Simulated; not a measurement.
# 7Li NMR of paramagnetic LiMnPO4

Wanted: contact shifts and dipolar anisotropies of 7Li, 31P and 17O in paramagnetic LiMnPO4 at 298 K.

Main program and level: unnamed code; DFT, r2SCAN, plane-wave PAW, default files (PAW set soft_2), collinear spin, scalar-relativistic.

### 1. The starting structure

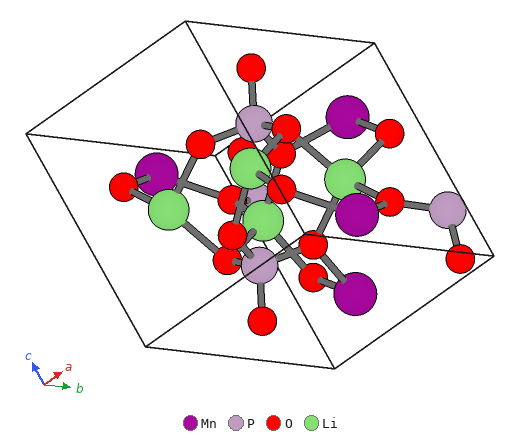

Start, viewed from a free direction; manganese purple, phosphorus pink, oxygen red, lithium green.

The cell is a computed entry of the Materials Project; it need not be the form that is stable at ambient conditions. The atoms were relaxed beforehand at this level of theory at fixed cell, with all moments parallel.

### 2. All moments parallel

With all Mn moments parallel, the spin density at each nucleus is that of the fully magnetised paramagnet.

Input file input.yaml:

```yaml
crystal:
  lattice:
    - [7.8285120121, 0.0, 0.0]
    - [0.0, 6.0219280013, 0.0]
    - [-3.9135517741, 0.0, 7.755506974]
  atoms:
    - { symbol: Mn, position: [0.8993693781, 0.4835588823, 0.1938223107], spin: 5.0 }
    - { symbol: Mn, position: [0.1006306219, 0.4835588823, 0.8061776893], spin: 5.0 }
    - { symbol: Mn, position: [0.7055454097, 0.9835593986, 0.8061936186], spin: 5.0 }
    - { symbol: Mn, position: [0.2944545903, 0.9835593986, 0.1938063814], spin: 5.0 }
    - { symbol: P, position: [0.9218821661, 0.9833250354, 0.2553104098] }
    - { symbol: P, position: [0.3334229186, 0.4833269898, 0.255296963] }
    - { symbol: P, position: [0.6665770814, 0.4833269898, 0.744703037] }
    - { symbol: P, position: [0.0781178339, 0.9833250354, 0.7446895902] }
    - { symbol: O, position: [0.7981312373, 0.4834785602, 0.6510989408] }
    - { symbol: O, position: [0.8529750433, 0.9834785072, 0.6511033177] }
    - { symbol: O, position: [0.1470249567, 0.9834785072, 0.3488966823] }
    - { symbol: O, position: [0.2018687627, 0.4834785602, 0.3489010592] }
    - { symbol: O, position: [0.8518291523, 0.7701057483, 0.3090318489] }
    - { symbol: O, position: [0.4571877531, 0.2701079031, 0.3090140052] }
    - { symbol: O, position: [0.5428122469, 0.2701079031, 0.6909859948] }
    - { symbol: O, position: [0.1481708477, 0.7701057483, 0.6909681511] }
    - { symbol: O, position: [0.8517031258, 0.1967161963, 0.3086870374] }
    - { symbol: O, position: [0.4569703531, 0.6967168271, 0.3086702803] }
    - { symbol: O, position: [0.5430296469, 0.6967168271, 0.6913297197] }
    - { symbol: O, position: [0.1482968742, 0.1967161963, 0.6913129626] }
    - { symbol: O, position: [0.8551224463, 0.9828442867, 0.0614643299] }
    - { symbol: O, position: [0.7936502037, 0.482851412, 0.9385447987] }
    - { symbol: O, position: [0.2063497963, 0.482851412, 0.0614552013] }
    - { symbol: O, position: [0.1448775537, 0.9828442867, 0.9385356701] }
    - { symbol: Li, position: [0.7361178865, 0.2334883936, 0.4721432948] }
    - { symbol: Li, position: [0.735991747, 0.7334658594, 0.4721455276] }
    - { symbol: Li, position: [0.264008253, 0.7334658594, 0.5278544724] }
    - { symbol: Li, position: [0.2638821135, 0.2334883936, 0.5278567052] }
magnetization:
  spin_polarized: true
kpoints:
  mp_grid: { grid: [3, 4, 3] }
scf:
  lower_state_search: "off"
  occupations: { method: fermi_dirac, width: 0.02 }
hamiltonian:
  xc: r2scan
output:
  efg:
    contact_densities: true
    quadrupole_moments_barn: { Mn: 0.33, O: -0.02558, Li: -0.0401 }
  forces: false
  write_density: true
  write_potential: true
  elf: true
  volumetric_format: npy
```

Command:

```sh
$ dft run input.yaml --threads 4 --pin off --max-ram 16384MiB --backend cpu --events-out ev --progress --plain --runs-dir out
```

Numbers of over 12 decimals in the logs are rounded to 6 here.

What it wrote:

```text
[a pick of lines, long numbers rounded; other set-up, energy and force rows are left out]
Functional definition: r2SCAN
Crystal: 28 atoms, lattice volume = 365.616 Å³
Basis set: ecut = 500 eV, 9271 PW (Γ), exchange–correlation on 240×180×256 points (64 copies of the dense FFT grid, shifted against one another)
Symmetry: 2 space group operations
Magnetic group: BNS 3.1 (UNI 8), of the structure as read, at distance tolerance 7.2e-5 Å
k-points: 15 of 36 (time reversal used)
Functional: x = r2scan, c = r2scan; τ floored in thin density (d = 2e-4 eV/Å³)
SCF iter   1: F=-28177.442973 eV  HF=-28628.118763 eV  |F-HF|=4.51e2  |Δ(HF+E_count)|=         —  Δρ=2.57e-1 (↑8.58e-2 ↓2.57e-1)  dr2=4.93e2  dr2_τ=1.53e0  dr2_m=2.75e1  M=11.914 μB ∫|m|=11.935 μB  β_m=0.30  ethr=3.10e-3  ⟨swp⟩=6.7  Hψ=17560  notcnv=0  defer=182
preconditioner: auto → Kerker (q_TF=auto, 2.442 Å⁻¹)  [metal: Δε(μ)=0.003 eV  Ē_g=14.744 eV  σ=0.020 eV  W_gap=0.04  n_scr=92 (ndim 8)  ℏωp=23.6 eV  f_vac=0.076  D(μ)=33.24/eV (n_scr^D=408)]
SCF iter   2: F=-28580.779712 eV  HF=-28598.332072 eV  |F-HF|=1.76e1  |Δ(HF+E_count)|=    2.98e1  Δρ=4.91e-2 (↑4.61e-2 ↓4.91e-2)  dr2=2.84e1  dr2_τ=1.43e0  dr2_m=2.16e-1  M=20.000 μB ∫|m|=20.006 μB  β_m=0.30  ethr=3.10e-3  ⟨swp⟩=4.5  Hψ=9150  notcnv=0  defer=735  κ⁻¹=1.0e0(r=1)
preconditioner: auto → Resta (q_TF=auto, 2.442 Å⁻¹)  ε∞=3.2  [insulator: Δε(μ)=3.427 eV  Ē_g=15.773 eV  σ=0.020 eV  W_gap=1.00  n_scr=92 (ndim 8)  ℏωp=23.6 eV  f_vac=0.075  D(μ)=0.00/eV (n_scr^D=0)  ε∞_Penn≈3.2]
SCF iter   3: F=-28591.547605 eV  HF=-28594.361558 eV  |F-HF|=2.81e0  |Δ(HF+E_count)|=    3.97e0  Δρ=2.70e-2 (↑2.48e-2 ↓2.70e-2)  dr2=8.48e0  dr2_τ=1.34e-1  dr2_m=1.38e-1  M=20.000 μB ∫|m|=20.006 μB  β_m=1.20  ethr=3.10e-3  ⟨swp⟩=3.0  Hψ=7441  notcnv=0  defer=747
SCF iter   4: F=-28594.050903 eV  HF=-28594.152100 eV  |F-HF|=1.01e-1  |Δ(HF+E_count)|=   2.09e-1  Δρ=1.60e-2 (↑1.60e-2 ↓1.59e-2)  dr2=3.19e0  dr2_τ=4.79e-2  dr2_m=4.49e-3  M=20.000 μB ∫|m|=20.045 μB  β_m=1.20  ethr=3.10e-3  ⟨swp⟩=3.6  Hψ=7817  notcnv=0  defer=747  κ⁻¹=1.0e0(r=1)
SCF iter   5: F=-28594.866338 eV  HF=-28594.663887 eV  |F-HF|=2.02e-1  |Δ(HF+E_count)|=   5.12e-1  Δρ=8.87e-3 (↑8.87e-3 ↓8.71e-3)  dr2=7.17e-1  dr2_τ=1.21e-2  dr2_m=1.28e-2  M=20.000 μB ∫|m|=20.054 μB  β_m=1.20  ethr=1.69e-3  ⟨swp⟩=3.4  Hψ=6868  notcnv=0  defer=747  κ⁻¹=7.3e-2(r=2)
SCF iter   6: F=-28594.980493 eV  HF=-28594.901809 eV  |F-HF|=7.87e-2  |Δ(HF+E_count)|=   2.38e-1  Δρ=5.29e-3 (↑5.29e-3 ↓4.23e-3)  dr2=1.89e-1  dr2_τ=3.29e-3  dr2_m=1.24e-2  M=20.000 μB ∫|m|=20.048 μB  β_m=1.20  ethr=3.82e-4  ⟨swp⟩=3.3  Hψ=5755  notcnv=0  defer=747  κ⁻¹=5.6e-2(r=3)
SCF iter   7: F=-28594.988247 eV  HF=-28594.986731 eV  |F-HF|=1.52e-3  |Δ(HF+E_count)|=   8.49e-2  Δρ=1.96e-3 (↑1.96e-3 ↓1.86e-3)  dr2=5.71e-2  dr2_τ=7.61e-4  dr2_m=8.51e-5  M=20.000 μB ∫|m|=20.041 μB  β_m=1.20  ethr=1.00e-4  ⟨swp⟩=3.5  Hψ=7306  notcnv=0  defer=742  κ⁻¹=4.1e-3(r=4)
SCF iter   8: F=-28594.996632 eV  HF=-28594.991887 eV  |F-HF|=4.75e-3  |Δ(HF+E_count)|=   5.16e-3  Δρ=8.59e-4 (↑7.40e-4 ↓8.59e-4)  dr2=1.24e-2  dr2_τ=1.50e-4  dr2_m=2.38e-4  M=20.000 μB ∫|m|=20.039 μB  β_m=1.20  ethr=3.04e-5  ⟨swp⟩=3.3  Hψ=4493  notcnv=0  defer=742  κ⁻¹=2.0e-3(r=5)
SCF iter   9: F=-28594.998348 eV  HF=-28594.994119 eV  |F-HF|=4.23e-3  |Δ(HF+E_count)|=   2.23e-3  Δρ=5.31e-4 (↑4.98e-4 ↓5.31e-4)  dr2=2.84e-3  dr2_τ=5.95e-5  dr2_m=1.61e-5  M=20.000 μB ∫|m|=20.040 μB  β_m=1.20  ethr=6.60e-6  ⟨swp⟩=2.7  Hψ=5864  notcnv=0  defer=742  κ⁻¹=1.6e-4(r=6)
SCF iter  10: F=-28594.998851 eV  HF=-28594.997341 eV  |F-HF|=1.51e-3  |Δ(HF+E_count)|=   3.22e-3  Δρ=2.75e-4 (↑2.75e-4 ↓2.52e-4)  dr2=8.69e-4  dr2_τ=1.59e-5  dr2_m=6.99e-6  M=20.000 μB ∫|m|=20.040 μB  β_m=1.20  ethr=1.51e-6  ⟨swp⟩=2.6  Hψ=6486  notcnv=0  defer=742  κ⁻¹=7.3e-5(r=7)
SCF iter  11: F=-28594.998956 eV  HF=-28594.998915 eV  |F-HF|=4.11e-5  |Δ(HF+E_count)|=   1.57e-3  Δρ=1.22e-4 (↑1.22e-4 ↓8.70e-5)  dr2=1.38e-4  dr2_τ=2.46e-6  dr2_m=7.68e-6  M=20.000 μB ∫|m|=20.040 μB  β_m=1.20  ethr=4.62e-7  ⟨swp⟩=2.9  Hψ=6773  notcnv=0  defer=742  κ⁻¹=9.7e-6(r=8)
SCF iter  12: F=-28594.999003 eV  HF=-28594.998939 eV  |F-HF|=6.38e-5  |Δ(HF+E_count)|=   2.36e-5  Δρ=5.91e-5 (↑5.91e-5 ↓5.86e-5)  dr2=4.40e-5  dr2_τ=8.61e-7  dr2_m=9.06e-8  M=20.000 μB ∫|m|=20.039 μB  β_m=1.20  ethr=7.33e-8  ⟨swp⟩=2.5  Hψ=6148  notcnv=0  defer=742  κ⁻¹=4.5e-6(r=8)
SCF iter  13: F=-28594.999060 eV  HF=-28594.999038 eV  |F-HF|=2.15e-5  |Δ(HF+E_count)|=   9.95e-5  Δρ=2.84e-5 (↑2.84e-5 ↓2.66e-5)  dr2=1.08e-5  dr2_τ=1.77e-7  dr2_m=1.33e-7  M=20.000 μB ∫|m|=20.040 μB  β_m=1.20  ethr=2.34e-8  ⟨swp⟩=2.0  Hψ=6805  notcnv=0  defer=742  κ⁻¹=1.2e-5(r=8)
SCF iter  14: F=-28594.999063 eV  HF=-28594.999063 eV  |F-HF|=4.70e-7  |Δ(HF+E_count)|=   2.45e-5  Δρ=1.99e-5 (↑1.99e-5 ↓1.18e-5)  dr2=3.21e-6  dr2_τ=3.90e-8  dr2_m=1.59e-7  M=20.000 μB ∫|m|=20.040 μB  β_m=1.20  ethr=5.74e-9  ⟨swp⟩=2.3  Hψ=6177  notcnv=0  defer=742  κ⁻¹=1.0e-5(r=8)
SCF iter  15: F=-28594.999064 eV  HF=-28594.999064 eV  |F-HF|=1.71e-8  |Δ(HF+E_count)|=   9.26e-7  Δρ=1.32e-5 (↑1.32e-5 ↓8.03e-6)  dr2=1.48e-6  dr2_τ=1.29e-8  dr2_m=5.32e-8  M=20.000 μB ∫|m|=20.040 μB  β_m=1.20  ethr=1.71e-9  ⟨swp⟩=2.2  Hψ=4748  notcnv=0  defer=742  κ⁻¹=6.1e-6(r=8)
[...]
atom  10  O  V_zz =    +8.945641   η = 0.3840   by run symmetry: allowed   C_q = -5.5331 MHz
            electrostatic potential = -619.417783 V   contact ρ = 2150.640304 e/Å³   contact ρ_s (e/Å³): all electrons +0.479695, valence +0.537116
  atom  11  O  V_zz =    +8.945641   η = 0.3840   by run symmetry: allowed   C_q = -5.5331 MHz
            electrostatic potential = -619.417783 V   contact ρ = 2150.640304 e/Å³   contact ρ_s (e/Å³): all electrons +0.479695, valence +0.537116
  atom  12  O  V_zz =    +8.944591   η = 0.3842   by run symmetry: allowed   C_q = -5.5324 MHz
            electrostatic potential = -619.417603 V   contact ρ = 2150.640183 e/Å³   contact ρ_s (e/Å³): all electrons +0.479614, valence +0.537011
  atom  13  O  V_zz =    +8.970581   η = 0.5546   by run symmetry: allowed   C_q = -5.5485 MHz
            electrostatic potential = -619.519214 V   contact ρ = 2150.870830 e/Å³   contact ρ_s (e/Å³): all electrons +0.435440, valence +0.497510
  atom  14  O  V_zz =    +8.970023   η = 0.5546   by run symmetry: allowed   C_q = -5.5482 MHz
            electrostatic potential = -619.518825 V   contact ρ = 2150.870996 e/Å³   contact ρ_s (e/Å³): all electrons +0.435421, valence +0.497481
  atom  15  O  V_zz =    +8.970023   η = 0.5546   by run symmetry: allowed   C_q = -5.5482 MHz
            electrostatic potential = -619.518825 V   contact ρ = 2150.870996 e/Å³   contact ρ_s (e/Å³): all electrons +0.435421, valence +0.497481
  atom  16  O  V_zz =    +8.970581   η = 0.5546   by run symmetry: allowed   C_q = -5.5485 MHz
            electrostatic potential = -619.519214 V   contact ρ = 2150.870830 e/Å³   contact ρ_s (e/Å³): all electrons +0.435440, valence +0.497510
  atom  17  O  V_zz =    +8.972296   η = 0.5533   by run symmetry: allowed   C_q = -5.5496 MHz
            electrostatic potential = -619.517729 V   contact ρ = 2150.870414 e/Å³   contact ρ_s (e/Å³): all electrons +0.436624, valence +0.498710
  atom  18  O  V_zz =    +8.971758   η = 0.5532   by run symmetry: allowed   C_q = -5.5492 MHz
            electrostatic potential = -619.517383 V   contact ρ = 2150.870601 e/Å³   contact ρ_s (e/Å³): all electrons +0.436614, valence +0.498691
  atom  19  O  V_zz =    +8.971758   η = 0.5532   by run symmetry: allowed   C_q = -5.5492 MHz
            electrostatic potential = -619.517383 V   contact ρ = 2150.870601 e/Å³   contact ρ_s (e/Å³): all electrons +0.436614, valence +0.498691
  atom  20  O  V_zz =    +8.972296   η = 0.5533   by run symmetry: allowed   C_q = -5.5496 MHz
            electrostatic potential = -619.517729 V   contact ρ = 2150.870414 e/Å³   contact ρ_s (e/Å³): all electrons +0.436624, valence +0.498710
  atom  21  O  V_zz =    +9.926749   η = 0.0058   by run symmetry: allowed   C_q = -6.1399 MHz
            electrostatic potential = -619.807430 V   contact ρ = 2150.347540 e/Å³   contact ρ_s (e/Å³): all electrons +0.448924, valence +0.523341
  atom  22  O  V_zz =    +9.926566   η = 0.0058   by run symmetry: allowed   C_q = -6.1398 MHz
            electrostatic potential = -619.807073 V   contact ρ = 2150.347477 e/Å³   contact ρ_s (e/Å³): all electrons +0.448979, valence +0.523390
  atom  23  O  V_zz =    +9.926566   η = 0.0058   by run symmetry: allowed   C_q = -6.1398 MHz
            electrostatic potential = -619.807073 V   contact ρ = 2150.347477 e/Å³   contact ρ_s (e/Å³): all electrons +0.448979, valence +0.523390
  atom  24  O  V_zz =    +9.926749   η = 0.0058   by run symmetry: allowed   C_q = -6.1399 MHz
            electrostatic potential = -619.807430 V   contact ρ = 2150.347540 e/Å³   contact ρ_s (e/Å³): all electrons +0.448924, valence +0.523341
  atom  25  Li V_zz =    +0.195056   η = 0.1790   by run symmetry: allowed   C_q = -0.1891 MHz
            electrostatic potential = -168.183016 V   contact ρ = 94.027117 e/Å³   contact ρ_s (e/Å³): all electrons +0.002960, valence +0.002540
  atom  26  Li V_zz =    +0.195049   η = 0.1790   by run symmetry: allowed   C_q = -0.1891 MHz
            electrostatic potential = -168.183048 V   contact ρ = 94.027122 e/Å³   contact ρ_s (e/Å³): all electrons +0.002960, valence +0.002540
  atom  27  Li V_zz =    +0.195049   η = 0.1790   by run symmetry: allowed   C_q = -0.1891 MHz
            electrostatic potential = -168.183048 V   contact ρ = 94.027122 e/Å³   contact ρ_s (e/Å³): all electrons +0.002960, valence +0.002540
  atom  28  Li V_zz =    +0.195056   η = 0.1790   by run symmetry: allowed   C_q = -0.1891 MHz
            electrostatic potential = -168.183016 V   contact ρ = 94.027117 e/Å³   contact ρ_s (e/Å³): all electrons +0.002960, valence +0.002540
--- Band table (eV; the first three rows and the last of 30) ---
  k-point 0 ↑: bands = ["-79.3955", "-79.3955", "-79.3954", "-79.3954", "-46.9447", "-46.9445", "-46.9445", "-46.9444", "-46.8932", "-46.8930", "-46.8930", "-46.8929", "-46.8449", "-46.8448", "-46.8446", "-46.8446", "-40.8900", "-40.8896", "-40.8816", "-40.8813", "-18.0501", "-17.9052", "-17.8973", "-17.8351", "-15.5762", "-15.5330", "-15.5214", "-15.5075", "-15.5006", "-15.4622", "-15.4530", "-15.4522", "-15.4479",  [...]
  k-point 1 ↑: bands = ["-79.3955", "-79.3955", "-79.3954", "-79.3954", "-46.9447", "-46.9445", "-46.9445", "-46.9444", "-46.8932", "-46.8931", "-46.8930", "-46.8929", "-46.8449", "-46.8448", "-46.8446", "-46.8446", "-40.8900", "-40.8896", "-40.8816", "-40.8813", "-18.0157", "-17.9431", "-17.9122", "-17.8196", "-15.5749", "-15.5341", "-15.5291", "-15.5018", "-15.4880", "-15.4663", "-15.4519", "-15.4314", "-15.4296",  [...]
  k-point 2 ↑: bands = ["-79.3955", "-79.3955", "-79.3954", "-79.3954", "-46.9447", "-46.9446", "-46.9445", "-46.9444", "-46.8931", "-46.8930", "-46.8930", "-46.8929", "-46.8448", "-46.8447", "-46.8447", "-46.8446", "-40.8888", "-40.8884", "-40.8828", "-40.8825", "-18.0210", "-17.9121", "-17.8870", "-17.8369", "-15.6003", "-15.5625", "-15.5393", "-15.5233", "-15.4830", "-15.4736", "-15.4454", "-15.4436", "-15.4336",  [...]
  k-point 14 ↓: bands = ["-72.9554", "-72.9554", "-72.9553", "-72.9553", "-40.8845", "-40.8845", "-40.8843", "-40.8843", "-40.5569", "-40.5569", "-40.5567", "-40.5567", "-40.4853", "-40.4853", "-40.4852", "-40.4852", "-40.4214", "-40.4213", "-40.4213", "-40.4212", "-17.8748", "-17.8573", "-17.7876", "-17.7692", "-15.5395", "-15.5335", "-15.4724", "-15.4656", "-15.3659", "-15.3656", "-15.3274", "-15.3217", "-15.3080", [...]
[key lines of the parts left out:]
SCF converged after 17 iterations
Magnetization: 20.0000 μB (104.0000 up, 84.0000 down)
Free energy (F): -28594.999064 eV
Fermi energy:    6.079008 eV
```

Run time: 3.2 min. Hardware: 4 threads of Arm Neoverse V1, shared host; peak memory 2.8 GiB.

The cell holds 20.00 μB on 4 Mn, so S = 2.50. The contact field is B = (2μ₀/3) μB ρ_s, 7.769 T for 1 e/Å³, and A_iso = γB/(2πS) sums over all ions. The valence part leaves out the polarisation of the shells that the files keep in the core (H has none; for Li and Na most or all inner electrons count as valence):

| site | atom | atoms in cell | links to Mn | field (T) | valence part (T) | A_iso (MHz) |
| --- | --- | --- | --- | --- | --- | --- |
| Li | 25 | 4 | 4 Mn through links of 107° (2) and 118° (2) | 0.0230 | 0.0197 | 0.152 |
| P | 5 | 4 | 4 Mn through links of 112 to 118° (3) and 166° (1) | 3.72 | 3.56 | 25.7 |
| O(1) | 9 | 4 | bonded to 1 Mn at 2.13 Å | 3.73 | 4.17 | -8.61 |
| O(2) | 13 | 8 | bonded to 1 Mn at 2.11 Å | 3.38 | 3.87 | -7.81 |
| O(3) | 21 | 4 | bonded to 1 Mn at 1.99 Å | 3.49 | 4.07 | -8.06 |

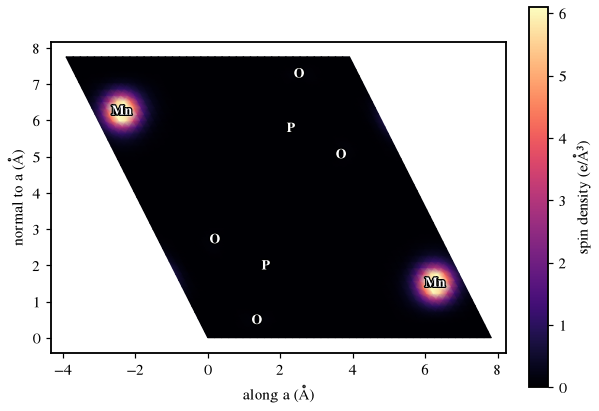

Spin density in the ac plane at fractional y = 0.483, with atoms of Mn and P and O within 0.2 Å of it.

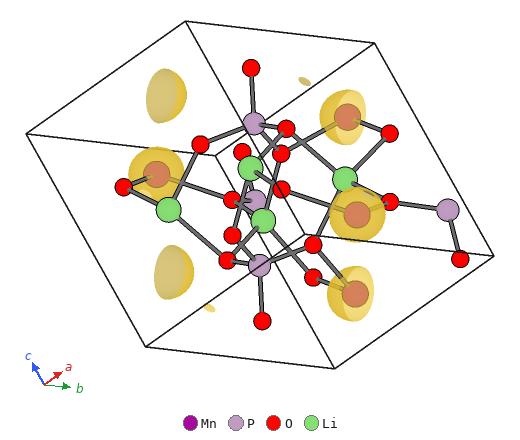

Surface of spin density = 0.59 e/Å³, which holds about 70 % of the integral of its size.

[end of part 1 of 2]

[Logs are printed without paths, hosts, clocks, repeated set-up lines and the standing remarks that a program may print on its own settings, such as how far it seeks lower states.]

[Hosts, paths, dates, database ids (printed as entryN), source tags and the programs' standing remarks are cut or masked in the printed files.]
